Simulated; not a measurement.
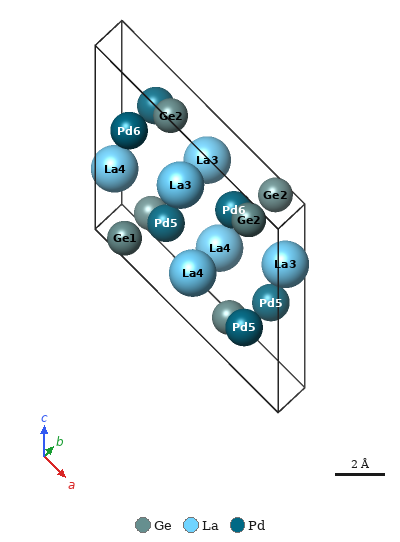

*The structure (spheres-only view of the cell 2 times as large as that of the calculation, set on its symmetry axes, seen slightly off an axis; atoms are numbered from 1 in the order of the input). An atom can appear more than once, as a periodic image.*

**Run report: LaGePd, single-point calculation**

LaGePd (6 atoms in the cell), computed with DFT PBEsol, scalar-relativistic, plane waves, PAW, no spin polarisation.

The structure derives from a Materials Project entry. Figures and captions count atoms from 1; the log counts them from 0 in places.

Output:
```
Engine: dft, aarch64-unknown-linux-gnu
Pseudopotentials: kind: paw
Pseudopotential: Ge, paw, valence charge 14, recommended cutoff 420 eV (normal), Ge.paw
Pseudopotential: La, paw, valence charge 11, recommended cutoff 420 eV (normal), La.paw
Pseudopotential: Pd, paw, valence charge 18, recommended cutoff 420 eV (normal), Pd.paw
Functional definition: PBEsol
  exchange = pbesol_x
  correlation = pbesol_c
Crystal: 6 atoms, lattice volume = 135.741 Å³
Basis set: ecut = 420 eV, 2629 PW (Γ), exchange–correlation on 80×80×108 points (8 copies of the dense FFT grid, shifted against one another)
Bands: 52, of which v1, the nominal top of the filled ones, is band 43 counted from 1 (42 counted from 0)
Symmetry: 4 space group operations
Space group: C2/m (ITA 12), of the structure as read, at distance tolerance 5.1e-5 Å
k-points: 24 of 64
Non-local potential: Ge, projectors of the file, l = 0: 2, l = 1: 2, l = 2: 3, l = 3: 1
Non-local potential: La, projectors of the file, l = 0: 3, l = 1: 2, l = 2: 2, l = 3: 3
Non-local potential: Pd, projectors of the file, l = 0: 2, l = 1: 2, l = 2: 2, l = 3: 1
PAW form: soft (Blöchl's): semilocal exchange-correlation on the pseudo side does not see the compensation charge
PAW frozen core: Ge, regenerated for the run's functional, and the local potential with it (the file was generated under x = pbe(κ = 0.804, μ = 0.2195149727645171), c = pbe(β = 0.06672455060314922))
PAW frozen core: La, regenerated for the run's functional, and the local potential with it (the file was generated under x = pbe(κ = 0.804, μ = 0.2195149727645171), c = pbe(β = 0.06672455060314922))
PAW frozen core: Pd, regenerated for the run's functional, and the local potential with it (the file was generated under x = pbe(κ = 0.804, μ = 0.2195149727645171), c = pbe(β = 0.06672455060314922))
PAW one-centre angular grid: Ge, 590 points (default); XC on 64 Gauss nodes
PAW one-centre angular grid: La, 590 points (default); XC on 64 Gauss nodes
PAW one-centre angular grid: Pd, 590 points (default); XC on 64 Gauss nodes
Initial density: superposition of atomic densities (neutral atoms: chi_scale 0, normalization atom), corrected by the library's trained network
Initial wavefunctions: pseudopotential atomic-orbital guess
Functional: x = pbesol(κ = 0.804, μ = 0.12345679012345678), c = pbesol(β = 0.046)
SCF iter   1: F=—  HF=-34648.111468 eV  |F-HF|=—  |Δ(HF+E_count)|=         —  Δρ=6.30e-3  dr2=6.79e-2  ethr=1.77e-3  ⟨swp⟩=6.7  Hψ=4850  notcnv=0
preconditioner: auto → Kerker (q_TF=auto, 2.528 Å⁻¹)  [metal: Δε(μ)=0.029 eV  Ē_g=13.470 eV  σ=0.100 eV  W_gap=0.16  n_scr=36 (ndim 8)  ℏωp=25.9 eV  f_vac=0.000  D(μ)=2.64/eV (n_scr^D=16)]
SCF iter   2: F=—  HF=-34648.102031 eV  |F-HF|=—  |Δ(HF+E_count)|=   9.44e-3  Δρ=2.66e-3  dr2=1.65e-2  ethr=7.89e-5  ⟨swp⟩=2.6  Hψ=2588  notcnv=0  defer=21
SCF iter   3: F=—  HF=-34648.100162 eV  |F-HF|=—  |Δ(HF+E_count)|=   1.87e-3  Δρ=1.53e-3  dr2=6.19e-3  ethr=1.92e-5  ⟨swp⟩=2.1  Hψ=1381  notcnv=0  defer=21
SCF iter   4: F=—  HF=-34648.098886 eV  |F-HF|=—  |Δ(HF+E_count)|=   1.28e-3  Δρ=3.58e-4  dr2=3.16e-4  ethr=7.20e-6  ⟨swp⟩=2.0  Hψ=1555  notcnv=0  defer=21
SCF iter   5: F=—  HF=-34648.098812 eV  |F-HF|=—  |Δ(HF+E_count)|=   7.43e-5  Δρ=1.33e-4  dr2=3.31e-5  ethr=3.68e-7  ⟨swp⟩=2.0  Hψ=2171  notcnv=0  defer=21
SCF iter   6: F=—  HF=-34648.098853 eV  |F-HF|=—  |Δ(HF+E_count)|=   4.10e-5  Δρ=5.71e-5  dr2=7.40e-6  ethr=3.84e-8  ⟨swp⟩=2.5  Hψ=2164  notcnv=0  defer=10
SCF iter   7: F=—  HF=-34648.098851 eV  |F-HF|=—  |Δ(HF+E_count)|=   1.61e-6  Δρ=1.71e-5  dr2=6.26e-7  ethr=8.61e-9  ⟨swp⟩=2.0  Hψ=1969  notcnv=0  defer=10
SCF iter   8: F=-34648.098851 eV  HF=-34648.098851 eV  |F-HF|=1.89e-8  |Δ(HF+E_count)|=   1.60e-7  Δρ=3.34e-6  dr2=3.64e-8  ethr=1.16e-10  ⟨swp⟩=13.2  Hψ=6834  notcnv=0
SCF 1 converged in 8 iterations: F = -34648.098851 eV  dr2 = 3.64e-8
  greatest PAW one-centre occupation: 0.999 electrons in one spin orbital (limit 2), on the Pd atom at site 5 (counted from 0), in its partial waves of l = 0
SCF converged after 8 iterations
Free energy (F): -34648.098851 eV
Harris-Foulkes:  -34648.098851 eV  (|F-HF|=1.89e-8)
Internal energy: -34648.085891 eV  (E = F + TS)
E sigma→0 (E₀):  -34648.092371 eV
Entropy (-TS):   -0.012960 eV (-2.160 meV/atom)
Fermi energy:    13.178647 eV
--- Per-component energies (eV) ---
  E_band       = -719.703998
  E_kinetic    = 1635.078007
  E_local      = -10492.476299  (includes V_loc(G=0)·N_el)
  E_nonlocal   = 1470.701423
  E_hartree    = 4465.460117
  E_xc         = -762.796130
  E_vxc        = -847.272593  (∫ρ·V_xc dr)
  E_paw        = -21985.632023  (= ΣΔE_a)
  E_vpaw       = -1416.654529  (= ΣTr[D̂ρ^β])
  E_aug_tail   = 0.000907  (compensation charges beyond the density's cutoff)
  E_ewald      = -8981.201834
  E_core_change = 2.779940  (= ΣΔE_core)
  E_smearing   = -0.012960  (= −TS)
  E_closure    = -0.000000  (closes the sum)
  Σ components = -34648.098851   (vs F -34648.098851, Δ=0.00e0)
--- Forces (eV/Å), atoms counted from 1 ---
  atom   1  Ge     0.02783022    -0.00000000     0.03022466
  atom   2  Ge    -0.02783022     0.00000000    -0.03022466
  atom   3  La     0.02606513    -0.00000000     0.08302447
  atom   4  La    -0.02606513     0.00000000    -0.08302447
  atom   5  Pd    -0.05173809     0.00000000     0.03522329
  atom   6  Pd     0.05173809    -0.00000000    -0.03522329
  max |Σ_I F_I| component: 1.39e-17 eV/Å
--- Stress (GPa, compression-positive) ---
       -3.989359       0.000000      -0.295647
        0.000000      -5.453585      -0.000000
       -0.295648      -0.000000      -4.169643
  P = ⅓ Tr σ = -4.5375 GPa (-45.375 kbar)
--- Band table (eV; the first three rows and the last of 24) ---
  k-point 0: bands = ["-71.1438", "-71.1403", "-36.9377", "-36.9338", "-36.9334", "-36.9113", "-36.8346", "-36.8102", "-19.3037", "-19.2200", "-10.9841", "-10.9205", "-10.9014", "-10.8721", "-10.8686", "-10.8583", "-10.8538", "-10.8450", "-10.8318", "-10.8076", "-3.3783", "-3.1834", "-2.9377", "-2.9322", "-2.9038", "-2.7810", "3.3781", "5.5641", "9.2958", "9.5528", "9.7161", "9.8120", "9.8654", "10.0894", "10.3825", "10.4896", "10.5900", "10.6859", "11.0169", "11.5731", "11.7508", "12.6439", "12.6822", "13.4221", "13.9997", "14.2261", "15.1201", "15.2541", "15.2845", "15.3058", "15.3107", "15.4229"]
  k-point 1: bands = ["-71.1438", "-71.1403", "-36.9379", "-36.9338", "-36.9332", "-36.9113", "-36.8342", "-36.8105", "-19.2963", "-19.2268", "-10.9839", "-10.9212", "-10.9013", "-10.8721", "-10.8684", "-10.8586", "-10.8538", "-10.8447", "-10.8318", "-10.8077", "-3.3210", "-3.1725", "-2.9792", "-2.9470", "-2.8903", "-2.8674", "3.6005", "5.6478", "9.0835", "9.4713", "9.5322", "9.7423", "9.9173", "10.0702", "10.3466", "10.3804", "10.5767", "10.7442", "11.1338", "11.8105", "11.8758", "12.7481", "12.8451", "13.1577", "13.9733", "14.7388", "14.8916", "15.0516", "15.1841", "15.2807", "15.3619", "15.4633"]
  k-point 2: bands = ["-71.1437", "-71.1403", "-36.9380", "-36.9338", "-36.9331", "-36.9114", "-36.8338", "-36.8108", "-19.2869", "-19.2355", "-10.9837", "-10.9220", "-10.9013", "-10.8720", "-10.8683", "-10.8588", "-10.8537", "-10.8443", "-10.8318", "-10.8078", "-3.2300", "-3.1148", "-3.1023", "-2.9568", "-2.9510", "-2.8819", "3.8398", "5.7358", "8.9533", "9.4409", "9.4522", "9.7125", "9.7416", "9.7633", "10.2887", "10.3877", "10.5576", "11.0073", "11.3458", "11.5133", "12.4534", "12.5285", "12.8404", "13.7603", "14.0869", "14.5594", "14.5791", "14.7671", "15.2412", "15.3155", "15.3974", "15.4474"]
  k-point 23: bands = ["-71.1438", "-71.1403", "-36.9377", "-36.9337", "-36.9334", "-36.9114", "-36.8345", "-36.8102", "-19.2609", "-19.2593", "-10.9840", "-10.9225", "-10.9028", "-10.8726", "-10.8653", "-10.8579", "-10.8554", "-10.8434", "-10.8316", "-10.8063", "-3.2781", "-3.2130", "-2.9922", "-2.9667", "-2.9513", "-2.8638", "3.8940", "5.3589", "9.3067", "9.4580", "9.4797", "9.4891", "9.9689", "10.0635", "10.1760", "10.4113", "10.4612", "10.6099", "11.5126", "11.9739", "12.6650", "12.6749", "13.2128", "13.5028", "14.1693", "14.5751", "14.9661", "15.1165", "15.1686", "15.2083", "15.2293", "15.3272"]
```

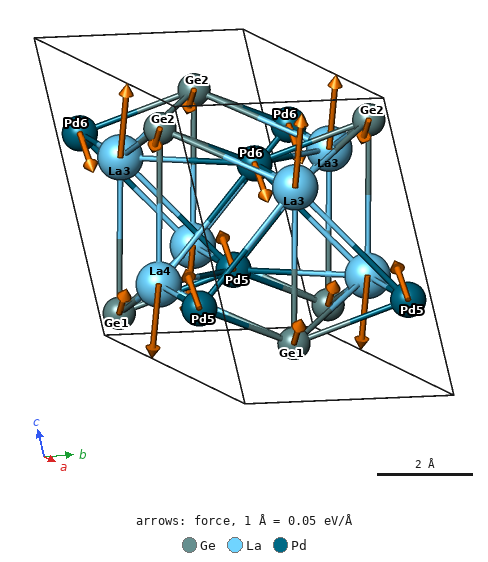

*Forces on the atoms as orange arrows (ball-and-stick view of the cell 2 times as large as that of the calculation, set on its symmetry axes, seen slightly off an axis; atoms are numbered from 1 in the order of the input).*

The largest act on La3, La4 (0.09 eV/Å); Pd5, Pd6 (0.06 eV/Å); Ge1, Ge2 (0.04 eV/Å). The geometry is not a stationary point of this energy.

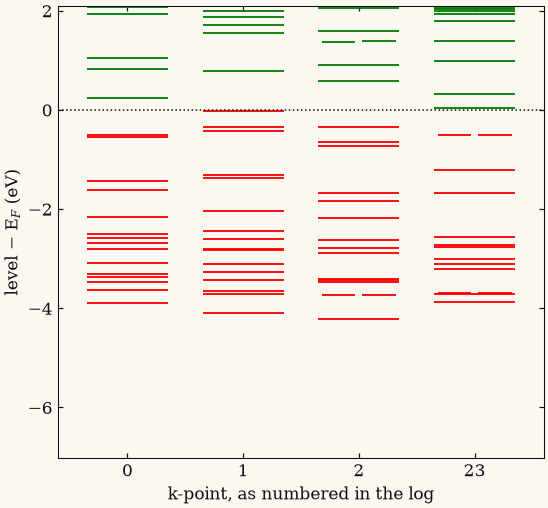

*Kohn–Sham levels near the Fermi level (dotted) at the few k-points that the log prints; levels within 0.02 eV of each other stand side by side.*

The system is metallic on the full mesh.

This output came from the following input.

Input:
```yaml
crystal:
  lattice:
    - [5.29092225, -2.2920163, 0.0]
    - [5.29092225, 2.2920163, 0.0]
    - [-5.28860658, 0.0, 5.5967188]
  atoms:
    - { symbol: Ge, position: [0.160753, 0.160753, 0.110735] }
    - { symbol: Ge, position: [0.839247, 0.839247, 0.889265] }
    - { symbol: La, position: [0.466485, 0.466485, 0.70601] }
    - { symbol: La, position: [0.533515, 0.533515, 0.29399] }
    - { symbol: Pd, position: [0.814381, 0.814381, 0.278113] }
    - { symbol: Pd, position: [0.185619, 0.185619, 0.721887] }
basis:
  ecutwfc: 420
kpoints:
  mp_grid: { grid: [4, 4, 4] }
hamiltonian:
  xc: pbesol
scf:
  occupations: { method: gaussian, width: 0.1 }
output:
  forces: true
  stress: true
  eigenvalues: true
```

Command:
```bash
dft run input.yaml --threads 8 --pin off --max-ram 14336MiB --backend cpu --events-out ev --progress --plain --runs-dir out
```

Results in brief:

- outcome: converged
- space group (tolerance 0.01 Å): C2/m (12)
- electrons treated: 86
- free energy: −34648.0989 eV
- Fermi energy: 13.179 eV
- gap on the k-point mesh: none (metallic)
- pressure: −4.54 GPa
- largest force (length of the vector): 0.087 eV/Å
- hardware: 8 threads of Arm Neoverse V2, 24 GiB of memory available, shared host
- wall time: 1.6 s (CPU time 11 s)
- peak memory: 0.75 GiB
